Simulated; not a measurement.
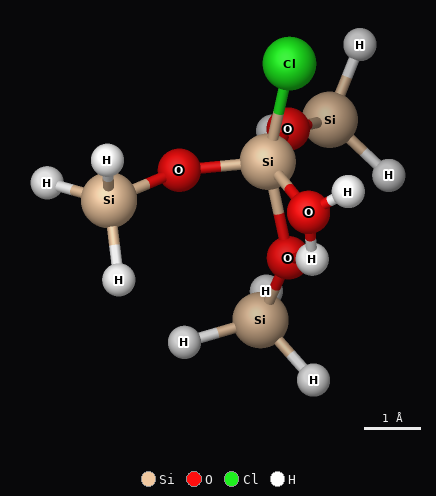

Figure 1. The starting structure (ball-and-stick view, seen at a tilt). Bond lengths as drawn: Cl–Si 2.07 Å, H–O 0.96 to 1.24 Å, H–Si 1.46 to 1.47 Å and O–Si 1.61 to 1.86 Å.

# Si$_{4}$H$_{11}$ClO$_{4}$: geometry relaxation (part 1 of 2)

- system: Si$_{4}$H$_{11}$ClO$_{4}$
- method: RKS PBE0-D4/def2-SVP

The input holds or restrains some coordinates.

## The input
```yaml
crystal:
  periodic: [false, false, false]
  atoms:
    - {symbol: Si, position_ang: [0.546400, -0.762400, 0.388300]}
    - {symbol: O, position_ang: [0.604700, 0.811900, -0.601200]}
    - {symbol: Si, position_ang: [-0.352000, 2.009800, -1.133400]}
    - {symbol: O, position_ang: [0.103400, 0.049400, 1.713300]}
    - {symbol: Si, position_ang: [0.008500, 1.241200, 2.806700]}
    - {symbol: O, position_ang: [-0.755900, -1.399200, -0.302400]}
    - {symbol: Si, position_ang: [-1.393300, -2.187200, -1.571900]}
    - {symbol: Cl, position_ang: [1.368100, -2.350000, 1.431100]}
    - {symbol: H, position_ang: [1.571100, 0.197000, -1.069700]}
    - {symbol: O, position_ang: [1.926000, -0.906800, -0.829100]}
    - {symbol: H, position_ang: [-1.355500, 1.470400, -2.053200]}
    - {symbol: H, position_ang: [0.620500, 2.860600, -1.829200]}
    - {symbol: H, position_ang: [-0.969900, 2.684300, 0.005900]}
    - {symbol: H, position_ang: [-1.394900, 1.649500, 2.825500]}
    - {symbol: H, position_ang: [0.895800, 2.328000, 2.380100]}
    - {symbol: H, position_ang: [0.461700, 0.641700, 4.060000]}
    - {symbol: H, position_ang: [-1.101400, -1.417000, -2.785500]}
    - {symbol: H, position_ang: [-0.774200, -3.510000, -1.644600]}
    - {symbol: H, position_ang: [-2.811900, -2.210200, -1.228600]}
    - {symbol: H, position_ang: [2.802600, -1.200900, -0.562100]}
basis:
  gaussian: {orbitals: def2-SVP}
hamiltonian: {xc: pbe0, dispersion: d4}
relax: {f_tol: 0.04, max_steps: 150, escape_saddle: false, constraints: [{distance: [0, 9]}, {distance: [1, 8]}, {distance: [0, 1]}, {distance: [8, 9]}]}
```

Command:
```bash
dft run in.yaml --threads 4 --pin off --events-out ev --progress --plain --max-ram 66560MiB --backend cuda --devices 0, --max-vram 37GiB
```

## Output
```
Functional definition: PBE0
  name "PBE0"
  cite "Adamo & Barone, J. Chem. Phys. 110, 6158 (1999) doi:10.1063/1.478522"
  cite "Perdew, Burke & Ernzerhof, Phys. Rev. Lett. 77, 3865 (1996) doi:10.1103/PhysRevLett.77.3865"
  parent pbe
  parameter a = 0.25
  parameter kappa = 0.804
  parameter beta = 0.06672455060314922
  exchange = (1 - a)*pbe_x(kappa = kappa, mu = beta*pi^2/3) + a*exact_x
  correlation = pbe_c(beta = beta)
2016 factors; integrals over basis functions are off by at most 6.0e-4 eV
mean field evaluation 1: about -52348.9525 eV, gradient 8.2e1 eV
mean field evaluation 2: about -52333.8688 eV, gradient 1.2e2 eV
mean field evaluation 4: about -52360.3267 eV, gradient 5.3e0 eV
mean field evaluation 8: about -52360.3734 eV, gradient 4.9e-2 eV
mean field evaluation 16: about -52360.3734 eV, gradient 2.0e-5 eV
mean field -52360.37336344 eV, -1924.2082299706 hartree, gradient 2.0e-5 eV, S^2 0.000000; 0 other end points of the search recorded, 0 dependent functions left out
the calculation of the forces begins
reference -52360.37340368 eV, -1924.2082314495 hartree; 58, 58 occupied and 143, 143 virtual orbitals, 2016 factors
relax step   1: F+E_penalty+E_count = -52360.99831209 eV  Δ(F+E_penalty+E_count) = +0.000e0 eV  max|allowed force component| = 8.621e-1 eV/Å  Δτ_max = 0.0000 Å  (26 SCF iters, accepted)
  distance Si 0 - O 9 held at 1.845592 Å   reaction = +1.8292e-1 eV/Å
  distance O 1 - H 8 held at 1.237547 Å   reaction = +1.0110e0 eV/Å
  distance Si 0 - O 1 held at 1.860357 Å   reaction = +7.4487e-1 eV/Å
  distance H 8 - O 9 held at 1.184152 Å   reaction = +7.5053e-1 eV/Å
these checks for a lower state are left out or cut short: starts, cluster_reference, orbital_swaps, neighbouring_geometries, increment
2016 factors; integrals over basis functions are off by at most 7.0e-4 eV
mean field -52360.73697553 eV, -1924.2215924686 hartree, gradient 7.1e-5 eV, S^2 0.000000; 0 other end points of the search recorded, 0 dependent functions left out
[... from here on the field's lines of each further geometry are left out, up to the last ...]
relax step   2: F+E_penalty+E_count = -52361.35001848 eV  Δ(F+E_penalty+E_count) = -3.517e-1 eV  max|allowed force component| = 6.467e-1 eV/Å  Δτ_max = 0.1728 Å  (25 SCF iters, accepted)
relax step   3: F+E_penalty+E_count = -52361.38714501 eV  Δ(F+E_penalty+E_count) = -3.713e-2 eV  max|allowed force component| = 2.482e-1 eV/Å  Δτ_max = 0.0663 Å  (25 SCF iters, accepted)
relax step   4: F+E_penalty+E_count = -52361.41063769 eV  Δ(F+E_penalty+E_count) = -2.349e-2 eV  max|allowed force component| = 1.115e-1 eV/Å  Δτ_max = 0.2000 Å  (28 SCF iters, accepted)
relax step   5: F+E_penalty+E_count = -52361.41941951 eV  Δ(F+E_penalty+E_count) = -8.782e-3 eV  max|allowed force component| = 6.202e-2 eV/Å  Δτ_max = 0.0857 Å  (25 SCF iters, accepted)
relax step   6: F+E_penalty+E_count = -52361.42314013 eV  Δ(F+E_penalty+E_count) = -3.721e-3 eV  max|allowed force component| = 2.437e-1 eV/Å  Δτ_max = 0.1955 Å  (28 SCF iters, accepted)
relax step   7: F+E_penalty+E_count = -52361.42941004 eV  Δ(F+E_penalty+E_count) = -6.270e-3 eV  max|allowed force component| = 1.013e-1 eV/Å  Δτ_max = 0.0388 Å  (24 SCF iters, accepted)
relax step   8: F+E_penalty+E_count = -52361.44294044 eV  Δ(F+E_penalty+E_count) = -1.353e-2 eV  max|allowed force component| = 6.797e-2 eV/Å  Δτ_max = 0.1696 Å  (27 SCF iters, accepted)
relax step   9: F+E_penalty+E_count = -52361.44706630 eV  Δ(F+E_penalty+E_count) = -4.126e-3 eV  max|allowed force component| = 2.428e-1 eV/Å  Δτ_max = 0.1987 Å  (28 SCF iters, accepted)
relax step  10: F+E_penalty+E_count = -52361.45618498 eV  Δ(F+E_penalty+E_count) = -9.119e-3 eV  max|allowed force component| = 2.082e-1 eV/Å  Δτ_max = 0.0597 Å  (24 SCF iters, accepted)
relax step  11: F+E_penalty+E_count = -52361.48006197 eV  Δ(F+E_penalty+E_count) = -2.388e-2 eV  max|allowed force component| = 8.324e-2 eV/Å  Δτ_max = 0.2000 Å  (27 SCF iters, accepted)
relax step  12: F+E_penalty+E_count = -52361.49496060 eV  Δ(F+E_penalty+E_count) = -1.490e-2 eV  max|allowed force component| = 1.716e-1 eV/Å  Δτ_max = 0.1952 Å  (27 SCF iters, accepted)
relax step  13: F+E_penalty+E_count = -52361.50421494 eV  Δ(F+E_penalty+E_count) = -9.254e-3 eV  max|allowed force component| = 2.529e-1 eV/Å  Δτ_max = 0.1244 Å  (24 SCF iters, accepted)
relax step  14: F+E_penalty+E_count = -52361.51752168 eV  Δ(F+E_penalty+E_count) = -1.331e-2 eV  max|allowed force component| = 2.599e-1 eV/Å  Δτ_max = 0.1383 Å  (25 SCF iters, accepted)
relax step  15: F+E_penalty+E_count = -52361.53506088 eV  Δ(F+E_penalty+E_count) = -1.754e-2 eV  max|allowed force component| = 3.057e-1 eV/Å  Δτ_max = 0.1753 Å  (24 SCF iters, accepted)
relax step  16: F+E_penalty+E_count = -52361.54748105 eV  Δ(F+E_penalty+E_count) = -1.242e-2 eV  max|allowed force component| = 3.072e-1 eV/Å  Δτ_max = 0.1882 Å  (24 SCF iters, accepted)
relax step  17: F+E_penalty+E_count = -52361.55889628 eV  Δ(F+E_penalty+E_count) = -1.142e-2 eV  max|allowed force component| = 3.215e-1 eV/Å  Δτ_max = 0.1359 Å  (25 SCF iters, accepted)
relax step  18: F+E_penalty+E_count = -52361.57784670 eV  Δ(F+E_penalty+E_count) = -1.895e-2 eV  max|allowed force component| = 2.130e-1 eV/Å  Δτ_max = 0.2000 Å  (28 SCF iters, accepted)
relax step  19: F+E_penalty+E_count = -52361.59519861 eV  Δ(F+E_penalty+E_count) = -1.735e-2 eV  max|allowed force component| = 1.385e-1 eV/Å  Δτ_max = 0.2000 Å  (27 SCF iters, accepted)
relax step  20: F+E_penalty+E_count = -52361.60297557 eV  Δ(F+E_penalty+E_count) = -7.777e-3 eV  max|allowed force component| = 1.137e-1 eV/Å  Δτ_max = 0.1457 Å  (25 SCF iters, accepted)
relax step  21: F+E_penalty+E_count = -52361.60002295 eV  Δ(F+E_penalty+E_count) = +2.953e-3 eV  max|allowed force component| = 3.006e-1 eV/Å  Δτ_max = 0.1912 Å  (27 SCF iters, rejected (line search))
relax step  22: F+E_penalty+E_count = -52361.58778831 eV  Δ(F+E_penalty+E_count) = +1.519e-2 eV  max|allowed force component| = 3.774e-1 eV/Å  Δτ_max = 0.0955 Å  (25 SCF iters, rejected (line search))
relax step  23: F+E_penalty+E_count = -52361.60749117 eV  Δ(F+E_penalty+E_count) = -4.516e-3 eV  max|allowed force component| = 2.272e-2 eV/Å  Δτ_max = 0.0467 Å  (24 SCF iters, accepted)
relax step  24: F+E_penalty+E_count = -52361.61143321 eV  Δ(F+E_penalty+E_count) = -3.942e-3 eV  max|allowed force component| = 6.776e-2 eV/Å  Δτ_max = 0.0975 Å  (24 SCF iters, accepted)
relax step  25: F+E_penalty+E_count = -52361.61406479 eV  Δ(F+E_penalty+E_count) = -2.632e-3 eV  max|allowed force component| = 2.247e-1 eV/Å  Δτ_max = 0.1494 Å  (24 SCF iters, accepted)
relax step  26: F+E_penalty+E_count = -52361.61874647 eV  Δ(F+E_penalty+E_count) = -4.682e-3 eV  max|allowed force component| = 1.913e-1 eV/Å  Δτ_max = 0.0610 Å  (25 SCF iters, accepted)
relax step  27: F+E_penalty+E_count = -52361.63266924 eV  Δ(F+E_penalty+E_count) = -1.392e-2 eV  max|allowed force component| = 3.002e-2 eV/Å  Δτ_max = 0.2000 Å  (26 SCF iters, accepted)
relax step  28: F+E_penalty+E_count = -52361.63710569 eV  Δ(F+E_penalty+E_count) = -4.436e-3 eV  max|allowed force component| = 1.521e-1 eV/Å  Δτ_max = 0.1135 Å  (24 SCF iters, accepted)
relax step  29: F+E_penalty+E_count = -52361.64336349 eV  Δ(F+E_penalty+E_count) = -6.258e-3 eV  max|allowed force component| = 2.371e-1 eV/Å  Δτ_max = 0.1942 Å  (24 SCF iters, accepted)
relax step  30: F+E_penalty+E_count = -52361.64929856 eV  Δ(F+E_penalty+E_count) = -5.935e-3 eV  max|allowed force component| = 1.956e-1 eV/Å  Δτ_max = 0.2000 Å  (25 SCF iters, accepted)
relax step  31: F+E_penalty+E_count = -52361.65802730 eV  Δ(F+E_penalty+E_count) = -8.729e-3 eV  max|allowed force component| = 7.893e-2 eV/Å  Δτ_max = 0.0641 Å  (24 SCF iters, accepted)
relax step  32: F+E_penalty+E_count = -52361.65977111 eV  Δ(F+E_penalty+E_count) = -1.744e-3 eV  max|allowed force component| = 1.277e-2 eV/Å  Δτ_max = 0.0599 Å  (24 SCF iters, accepted)
the calculation of the forces begins
reference -52361.02805753 eV, -1924.2322895346 hartree; 58, 58 occupied and 143, 143 virtual orbitals, 2016 factors
relax step  33: F+E_penalty+E_count = -52361.66026700 eV  Δ(F+E_penalty+E_count) = -4.959e-4 eV  max|allowed force component| = 2.432e-2 eV/Å  Δτ_max = 0.0770 Å  (24 SCF iters, accepted)
```

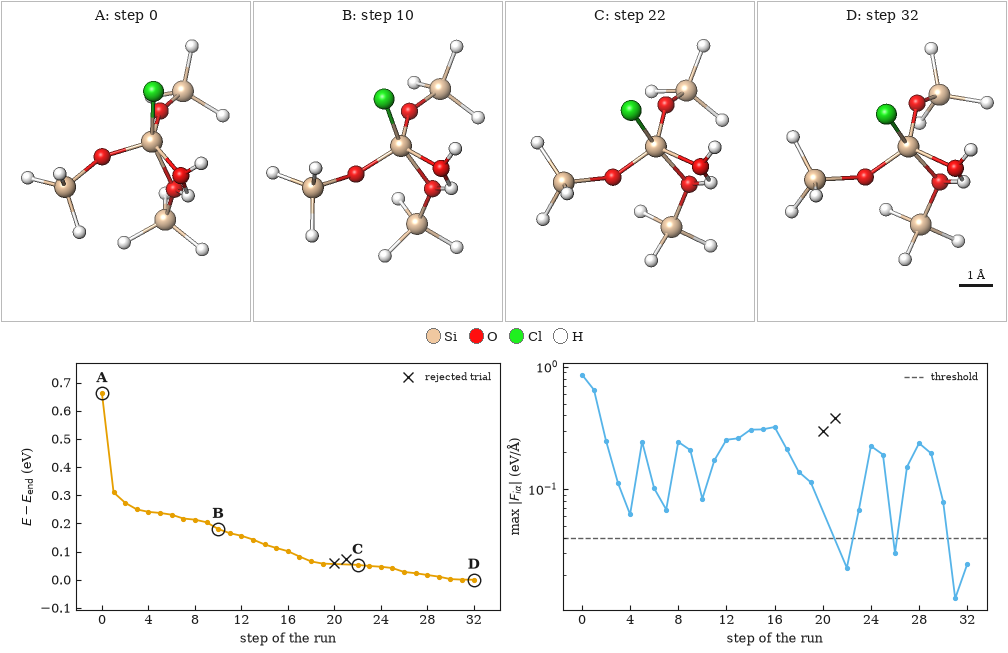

Figure 2. Frames of the restrained relaxation (ball-and-stick view, seen at a tilt) above the curves, on which the letters mark them (the first geometry is step 0 here and step 1 in the log).

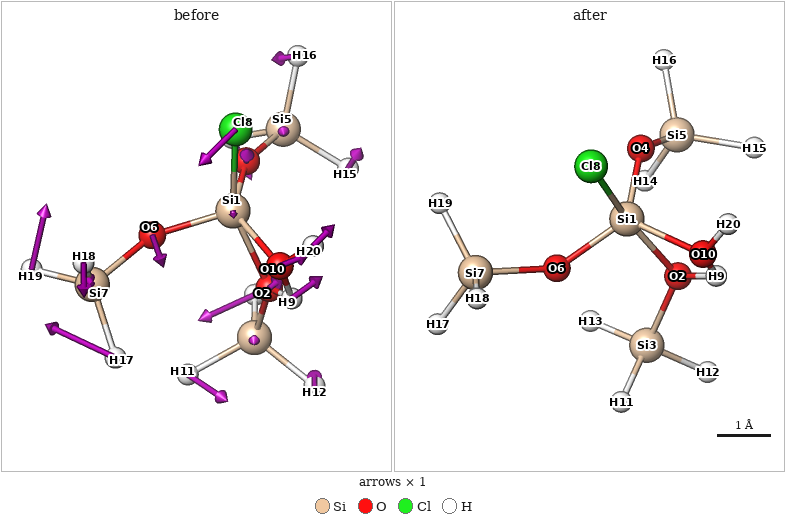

Figure 3. Before (left) and after (right) the restrained relaxation, at one scale (ball-and-stick view, seen at a tilt). The pink arrows give the displacements, at true length. The largest move after the best rigid fit is that of H17, 1.83 Å. Largest moves by element: H 1.83 Å, Cl 1.09 Å, O 0.71 Å, Si 0.40 Å. Among the contacts that change: O2–Si3 1.623 → 1.694 Å, Si1–Cl8 2.070 → 2.131 Å, O6–Si7 1.624 → 1.680 Å, O4–Si5 1.620 → 1.671 Å. Among the angles that change: Si1–O4–Si5 159.9° → 133.8°, O4–Si1–O10 141.7° → 116.6°, Si1–O2–Si3 141.3° → 126.5°. Over 32 geometry steps the energy falls by 0.662 eV. The largest force component left free by the constraints goes from 0.86 to 0.024 eV/Å. The line search rejected the trial steps at points 20, 21 (counted from 0) and went back. (Atoms are counted from 1 in the order of the input.)

Cost: the PBE0-D4/def2-SVP run behind this (20 atoms in its input) took 1.8 min on one NVIDIA H100 GPU, with 4 threads of AMD EPYC 7R13. The host and GPU were shared, so the time is rough. The program was a development build.
